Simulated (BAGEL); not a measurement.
# NF3 (nitrogen trifluoride): HF/3-21G (density fitting with cc-pvqz-jkfit)

What is the vertical ionisation energy of NF3 (nitrogen trifluoride) at HF/3-21G (density fitting with cc-pvqz-jkfit)? 

The results are computed with BAGEL 1.2.2.

2 further runs of the same task are left out: 2 set aside as unsound or not needed.

**Experimental background.**

From NIST CCCBDB, for the gas: dipole moment 0.23 D.

The results are compared with them further down.

## (1) The system as given

The species is NF3 (4 atoms), meant as a singlet with charge 0. As SMILES, `FN(F)F`. The shape is that of a PBE0-D4/def2-TZVP optimisation.

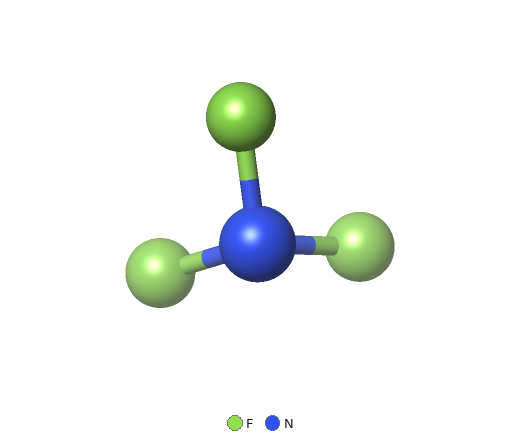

Viewed from a chosen angle; fluorine green, nitrogen blue.

## (2) The energy at HF/3-21G (density fitting with cc-pvqz-jkfit)

hf.json

```json
{ "bagel": [

{
  "title": "molecule",
  "basis": "3-21g",
  "df_basis": "cc-pvqz-jkfit",
  "angstrom": true,
  "geometry": [
    { "atom": "F", "xyz": [    0.614010,    0.000340,    1.066930 ] },
    { "atom": "N", "xyz": [    0.353420,   -0.074150,   -0.266250 ] },
    { "atom": "F", "xyz": [   -0.636280,   -1.006490,   -0.312240 ] },
    { "atom": "F", "xyz": [   -0.331150,    1.080310,   -0.488440 ] }
  ]
},
{ "title": "hf" },
{ "title": "print", "file": "orbitals.molden", "orbitals": true }

]}
```

Started as:

```
BAGEL_NUM_THREADS=1 BAGEL hf.json > hf.out
```

Standard output:

```text
* using 1 threads per process

  ===============================================================
  ===============================================================

  *** Geometry ***

  { "atom" : "F", "xyz" : [      1.160311,      0.000643,      2.016205 ] },
  { "atom" : "N", "xyz" : [      0.667867,     -0.140123,     -0.503140 ] },
  { "atom" : "F", "xyz" : [     -1.202395,     -1.901990,     -0.590048 ] },
  { "atom" : "F", "xyz" : [     -0.625783,      2.041490,     -0.923018 ] },

  Number of auxiliary basis functions:      424

  Since a DF basis is specified, we compute 2- and 3-index integrals:
    o Being stored without compression. Storage requirement is 0.004 GB

  Number of basis functions:       36
  Number of electrons      :       34

    * METHOD: MOLECULE                             0.11

  *** RHF ***

  === Nuclear Repulsion ===
   134.2760595804

      * DIIS with orbital gradients will be used.

  === RHF iteration (3-21g) ===
      0       -350.39728522          0.04787486           0.02
      1       -350.51689850          0.03715794           0.02
      2       -350.62435969          0.00298633           0.02
      3       -350.62820407          0.00079019           0.02
      4       -350.62851597          0.00017725           0.01
      5       -350.62852831          0.00006603           0.02
      6       -350.62853008          0.00001705           0.01
      7       -350.62853020          0.00000551           0.02
      8       -350.62853021          0.00000243           0.01
      9       -350.62853021          0.00000070           0.02
     10       -350.62853021          0.00000020           0.02
     11       -350.62853021          0.00000007           0.02
     12       -350.62853021          0.00000003           0.02
     13       -350.62853021          0.00000001           0.01
    * SCF iteration converged.

    * Permanent dipole moment:
           (   -0.110147,     0.023083,     0.082968) a.u.

    * METHOD: HF                                   0.26

    * METHOD: PRINT                                0.00

  ===============================================================
```

It took 0.5 s on 1 thread of Arm Neoverse V1, shared host.

## (3) The doublet cation

calc.json

```json
{ "bagel" : [

{
  "title" : "molecule",
  "basis" : "3-21g",
  "df_basis" : "cc-pvqz-jkfit",
  "angstrom" : true,
  "geometry" : [
    { "atom" : "F", "xyz" : [    0.614010,    0.000340,    1.066930 ] },
    { "atom" : "N", "xyz" : [    0.353420,   -0.074150,   -0.266250 ] },
    { "atom" : "F", "xyz" : [   -0.636280,   -1.006490,   -0.312240 ] },
    { "atom" : "F", "xyz" : [   -0.331150,    1.080310,   -0.488440 ] }
  ]
},
{ "title" : "uhf", "charge" : 1, "nopen" : 1 },
{ "title" : "print", "file" : "orbitals.molden", "orbitals" : true }

]}
```

Started as:

```
BAGEL_NUM_THREADS=1 BAGEL calc.json > calc.out
```

Standard output:

```text
* using 1 threads per process

  ===============================================================
  ===============================================================

  *** Geometry ***

  { "atom" : "F", "xyz" : [      1.160311,      0.000643,      2.016205 ] },
  { "atom" : "N", "xyz" : [      0.667867,     -0.140123,     -0.503140 ] },
  { "atom" : "F", "xyz" : [     -1.202395,     -1.901990,     -0.590048 ] },
  { "atom" : "F", "xyz" : [     -0.625783,      2.041490,     -0.923018 ] },

  Number of auxiliary basis functions:      424

  Since a DF basis is specified, we compute 2- and 3-index integrals:
    o Being stored without compression. Storage requirement is 0.004 GB

  Number of basis functions:       36
  Number of electrons      :       34

    * METHOD: MOLECULE                             0.11

  *** Open-shell HF ***

  === Nuclear Repulsion ===
   134.2760595804

      * DIIS with orbital gradients will be used.

  === UHF iteration (3-21g) ===
      0       -349.74968417          0.11604017           0.03
      1       -349.85044757          0.11923802           0.03
      2       -349.95650596          0.09522754           0.03
      3       -350.14047669          0.00501031           0.03
      4       -350.14343139          0.00251816           0.03
      5       -350.14467766          0.00077294           0.03
      6       -350.14484618          0.00026856           0.03
      7       -350.14488040          0.00015492           0.03
      8       -350.14490477          0.00007368           0.03
      9       -350.14491058          0.00006008           0.03
     10       -350.14492049          0.00003152           0.03
     11       -350.14492385          0.00001134           0.03
     12       -350.14492478          0.00000373           0.03
     13       -350.14492493          0.00000212           0.03
     14       -350.14492496          0.00000097           0.03
     15       -350.14492496          0.00000055           0.03
     16       -350.14492496          0.00000030           0.03
     17       -350.14492496          0.00000008           0.03
     18       -350.14492496          0.00000005           0.03
     19       -350.14492496          0.00000002           0.03
     20       -350.14492496          0.00000001           0.03
     21       -350.14492496          0.00000001           0.03
    * SCF iteration converged.

    * S^2 (UHF) is 0.7823

    * Permanent dipole moment:
           (   -0.500871,     0.105104,     0.377327) a.u.

    * METHOD: UHF                                  0.67

    * METHOD: PRINT                                0.00

  ===============================================================
```

Wall time 0.93 s (1 thread of Arm Neoverse V1, shared host).

## (4) Results

Level: HF/3-21G (density fitting with cc-pvqz-jkfit).

| quantity | value |
| --- | --- |
| singlet NF3: total energy | -350.62853 Eh |
| singlet NF3: dipole moment | 0.36 D |
| singlet NF3: HOMO energy | -14.76 eV |
| singlet NF3: LUMO energy | 7.07 eV |
| singlet NF3: HOMO–LUMO gap | 21.83 eV |
| doublet cation: total energy | -350.14492 Eh |
| doublet cation: ⟨S²⟩ | 0.782 |
| vertical ionisation energy (to the doublet cation) | 13.160 eV |

The vertical ionisation energy comes to 13.16 eV (303 kcal/mol). The negative HOMO energy of the first species, 14.76 eV, lies 1.60 eV above that difference. At HF/3-21G: The measured dipole moment is 0.23 D (NIST CCCBDB); the computed value is 0.13 D (55 %) too high.
